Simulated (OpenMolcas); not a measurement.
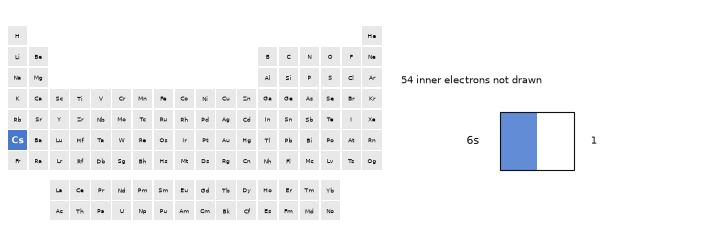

*Left, the place of caesium in the periodic table; right, the outer shells of the leading configuration of the lowest level: a box for each of the 2l + 1 orbitals, shaded by the share of the shell that is filled, with the electron count at the right.*

## Multiconfigurational calculation for Cs

- system: Cs.
- method: state-averaged CASSCF, active space 1 electron in the shells 6s 6p, basis ANO-RCC-VQZP, DKH2 scalar Hamiltonian, spin-orbit coupling by RASSI with atomic mean-field integrals (OpenMolcas)

### Input file
```
&GATEWAY
Coord
1

Cs 0.0 0.0 0.0
Basis=ANO-RCC-VQZP
Group=XYZ
NoMove
AngMom=0.0 0.0 0.0
AMFI
&SEWARD
&RASSCF
FileOrb=start.orb
Symmetry=1
Spin=2
nActEl=1 0 0
Inactive=15 12
Ras2=1 3
CIRoot=1 1 1
SDav=1
CIMx=300
Iter=120 100
PrWF=0.3
OrbListing=Nothing
MaxOrb=0
Atom
>>> COPY $Project.JobIph JOB001
&RASSCF
FileOrb=start.orb
Symmetry=2
Spin=2
nActEl=1 0 0
Inactive=15 12
Ras2=1 3
CIRoot=3 3 1
SDav=3
CIMx=300
Iter=120 100
PrWF=0.3
OrbListing=Nothing
MaxOrb=0
Atom
>>> COPY $Project.JobIph JOB002
&RASSI
NrOfJobIphs=2 1 3
1
1 2 3
IphNames
JOB001
JOB002
EJob
SpinOrbit
DIPRint=1.0
SOCoupling=1000.0
Subsets=2
MEES
Property=10
'ANGMOM' 1 'ANGMOM' 2 'ANGMOM' 3 'MLTPL  1' 1 'MLTPL  1' 2 'MLTPL  1' 3
'AMFI' 1 'AMFI' 2 'AMFI' 3 'MLTPL  2' 6
SOProperty=3
'ANGMOM' 1 'ANGMOM' 2 'ANGMOM' 3
```

The file start.orb holds starting orbitals from an earlier step. A driver script formed the levels outside the program, from RASSI's spin-orbit matrix and the active-space energies, averaged over the components of each term or state.

Hardware: 1 thread of Arm Neoverse V1, 24 GiB of memory available, shared host.

Run as:
```bash
OMP_NUM_THREADS=1 MOLCAS_MEM=2252 MOLCAS_PROJECT=a pymolcas a.inp > a.log  # once for each step of the input, in one work folder
```

### Output (extracts)
```
--- SEWARD ---
Basis set label: CS.ANO-RCC...9S8P5D3F2G.

      Electronic valence basis set:
      ------------------
      Associated Effective Charge  55.000000 au
      Associated Actual Charge     55.000000 au
      Nuclear Model: Point charge

      Shell  nPrim  nBasis  Cartesian Spherical Contaminant
         s      26       9        X
         p      22       8        X
         d      15       5                 X
         f       4       3                 X
         g       2       2                 X
                  Relativistic Douglas-Kroll-Hess integrals:
                    - DKH order of Hamiltonian: 2
                    - DKH order of Properties : 0
                  Atomic mean-field integrals
--- RASSCF ---
Wave function specifications:
      -----------------------------

      Number of closed shell electrons          54
      Number of electrons in active shells       1
      Max number of holes in RAS1 space          0
      Max nr of electrons in RAS3 space          0
      Number of inactive orbitals               27
      Number of active orbitals                  4
      Number of secondary orbitals              66
      Spin quantum number                      0.5
      State symmetry                             1
Orbital specifications:
      -----------------------

      Symmetry species                           1   2
                                                ag  au
      Frozen orbitals                            0   0
      Inactive orbitals                         15  12
      Active orbitals                            1   3
      RAS1 orbitals                              0   0
      RAS2 orbitals                              1   3
      RAS3 orbitals                              0   0
      Secondary orbitals                        36  30
      Deleted orbitals                           0   0
      Number of basis functions                 52  45
      Number of CSFs                             1
      Number of root(s) required                 1
      Iter CI   SX   CI       RASSCF       Energy    max ROT     max BLB   max BLB  Level Ln srch  Step   QN
          iter iter root      energy       change     param      element    value   shift minimum  type update
 Nr of preliminary CI iterations:   1
 ###############################################################################
 ###############################################################################
 ###                                                                         ###
 ###                                                                         ###
 ###    WARNING: Problems in orbital optimization.                           ###
 ###                                                                         ###
 ###                                                                         ###
 ###############################################################################
 ###############################################################################
  Warning: In symmetry  2, orbital p=  13 has diagonal density matrix element D(p,p) close to zero. D(p,p)=  0.000000E+00
  Warning: In symmetry  2, orbital p=  14 has diagonal density matrix element D(p,p) close to zero. D(p,p)=  0.000000E+00
        ...
  Warning: In symmetry  2, orbital p=  13 has diagonal density matrix element D(p,p) close to zero. D(p,p)=  0.000000E+00
  Warning: In symmetry  2, orbital p=  14 has diagonal density matrix element D(p,p) close to zero. D(p,p)=  0.000000E+00
  Warning: In symmetry  2, orbital p=  15 has diagonal density matrix element D(p,p) close to zero. D(p,p)=  0.000000E+00
        4   1    2    1  -780.82900606   -1.00E-11  -1.25E-07   16  18 1 -1.19E-07   0.50   0.00    SX    NO
      Convergence after  4 iterations
        5   1    2    1  -780.82900606    7.28E-12  -1.25E-07   16  17 1 -9.12E-08   0.50   0.00    SX    NO
      Natural orbitals and occupation numbers for root  1
      sym 1:   1.000000
      sym 2:   0.000000   0.000000   0.000000
::    RASSCF root number  1 Total energy:  -7780.82900606
--- RASSCF ---
Wave function specifications:
      -----------------------------

      Number of closed shell electrons          54
      Number of electrons in active shells       1
      Max number of holes in RAS1 space          0
      Max nr of electrons in RAS3 space          0
      Number of inactive orbitals               27
      Number of active orbitals                  4
      Number of secondary orbitals              66
      Spin quantum number                      0.5
      State symmetry                             2
Orbital specifications:
      -----------------------

      Symmetry species                           1   2
                                                ag  au
      Frozen orbitals                            0   0
      Inactive orbitals                         15  12
      Active orbitals                            1   3
      RAS1 orbitals                              0   0
      RAS2 orbitals                              1   3
      RAS3 orbitals                              0   0
      Secondary orbitals                        36  30
      Deleted orbitals                           0   0
      Number of basis functions                 52  45
      Number of CSFs                             3
      Number of root(s) required                 3
      Iter CI   SX   CI       RASSCF       Energy    max ROT     max BLB   max BLB  Level Ln srch  Step   QN
          iter iter root      energy       change     param      element    value   shift minimum  type update
 Nr of preliminary CI iterations:   1
 ###############################################################################
 ###############################################################################
 ###                                                                         ###
 ###                                                                         ###
 ###    WARNING: Problems in orbital optimization.                           ###
 ###                                                                         ###
 ###                                                                         ###
 ###############################################################################
 ###############################################################################
  Warning: In symmetry  1, orbital p=  16 has diagonal density matrix element D(p,p) close to zero. D(p,p)=  0.000000E+00
      Total energies have been shifted. Add                -7000.00 au
        ...
 ###############################################################################
 ###############################################################################
  Warning: In symmetry  1, orbital p=  16 has diagonal density matrix element D(p,p) close to zero. D(p,p)=  0.000000E+00
        4   1    3    0  -780.78574127   -1.36E-11  -2.80E-07   10  13 2 -1.22E-07   0.50   0.00    SX    NO
      Convergence after  4 iterations
        5   1    3    0  -780.78574127    7.28E-12  -2.80E-07   10  19 2 -5.55E-08   0.50   0.00    SX    NO
      Natural orbitals and occupation numbers for root  1
      sym 1:   0.000000
      sym 2:   0.000000   1.000000  -0.000000
      Natural orbitals and occupation numbers for root  2
      sym 1:   0.000000
      sym 2:   0.000000  -0.000000   1.000000
      Natural orbitals and occupation numbers for root  3
      sym 1:   0.000000
      sym 2:   1.000000   0.000000   0.000000
::    RASSCF root number  1 Total energy:  -7780.78574127
::    RASSCF root number  2 Total energy:  -7780.78574127
::    RASSCF root number  3 Total energy:  -7780.78574127
--- RASSI ---
SPIN-FREE ENERGIES:
  (Shifted by EMIN (a.u.) =      -7780.8290060627)

 SF State       Relative EMIN(au)   Rel lowest level(eV)    D:o, cm**(-1)      L_eff

     1             0.0000000000        0.0000000000              0.0000         0.0
     2             0.0432647910        1.1772949376           9495.5240         1.0
     3             0.0432647910        1.1772949376           9495.5240         1.0
     4             0.0432647910        1.1772949376           9495.5240         1.0
     Dipole printing threshold changed to   1.00000000E+00

++ Dipole transition strengths (spin-free states):
   -----------------------------------------------
     for osc. strength at least  1.00000000E+00

  ( Max oscillator strength is only   0.39469293372330755      )
--
Eigenvalues of complex Hamiltonian:
   -----------------------------------
  (Shifted by EMIN (a.u.) =      -7780.8290060627)

 SO State       Relative EMIN(au)   Rel lowest level(eV)    D:o, cm**(-1)     J-value

     1             0.0000000000        0.0000000000              0.0000         0.4
     2             0.0000000000        0.0000000000              0.0000         0.4
     3             0.0423593991        1.1526579709           9296.8135         0.4
     4             0.0423593991        1.1526579709           9296.8135         0.4
     5             0.0437174869        1.1896134210           9594.8793         1.0
     6             0.0437174869        1.1896134210           9594.8793         1.0
     7             0.0437174869        1.1896134210           9594.8793         1.3
     8             0.0437174869        1.1896134210           9594.8793         1.3
Weights of the five most important spin-orbit-free states for each spin-orbit state.

 SO State  Total energy (au)           Spin-free states, spin, and weights
 -------------------------------------------------------------------------------------------------------
    1         0.000000       1 0.5  1.0000    4 0.5  0.0000    3 0.5  0.0000    2 0.5  0.0000
    2         0.000000       1 0.5  1.0000    4 0.5  0.0000    3 0.5  0.0000    2 0.5  0.0000
    3         0.042359       4 0.5  0.3333    3 0.5  0.3333    2 0.5  0.3333    1 0.5  0.0000
    4         0.042359       4 0.5  0.3333    3 0.5  0.3333    2 0.5  0.3333    1 0.5  0.0000
    5         0.043717       4 0.5  0.6667    3 0.5  0.1667    2 0.5  0.1667    1 0.5  0.0000
    6         0.043717       4 0.5  0.6667    3 0.5  0.1667    2 0.5  0.1667    1 0.5  0.0000
    7         0.043717       3 0.5  0.5000    2 0.5  0.5000    4 0.5  0.0000    1 0.5  0.0000
    8         0.043717       3 0.5  0.5000    2 0.5  0.5000    4 0.5  0.0000    1 0.5  0.0000
 -------------------------------------------------------------------------------------------------------
```

### Spin-orbit levels, grouped by J and assigned

```tsv
Configuration	Level	E (cm⁻¹)	LS purity (%)	Landé g
6s	²S₁/₂	0	100	2.002
6p	²P°₁/₂	9,297	100	0.666
6p	²P°₃/₂	9,595	100	1.334
```

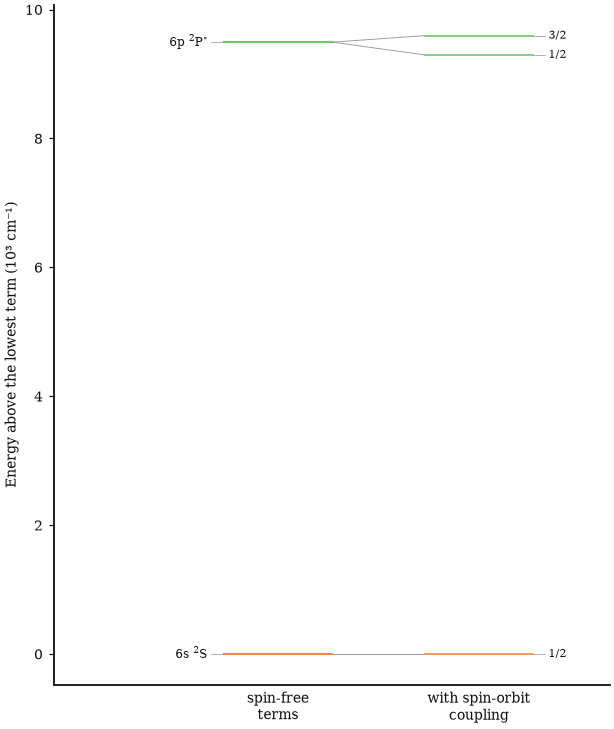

*Terms of the Cs atom without and with spin-orbit coupling; numbers at the right are J.*

6s ²S (at 0) gives the one level J = 1/2; 6p ²P° (at 9,500 cm⁻¹) splits over 298 cm⁻¹ into J = 1/2, 3/2 from the bottom up (normal). The ground level lies 0 below the lowest term.

### Summary

| quantity | value |
| --- | --- |
| outcome | converged |
| lowest level | 6s ²S₁/₂ |
| first excited level | 6p ²P°₁/₂, 9,297 cm⁻¹ (measured: 11,178) |
| energy of the lowest spin-free term | −7780.82901 hartree |
| energy of the lowest spin-orbit level | −7780.82901 hartree |
| largest spread among components of a term | 0.0 cm⁻¹ |
| wall time | 12 s |
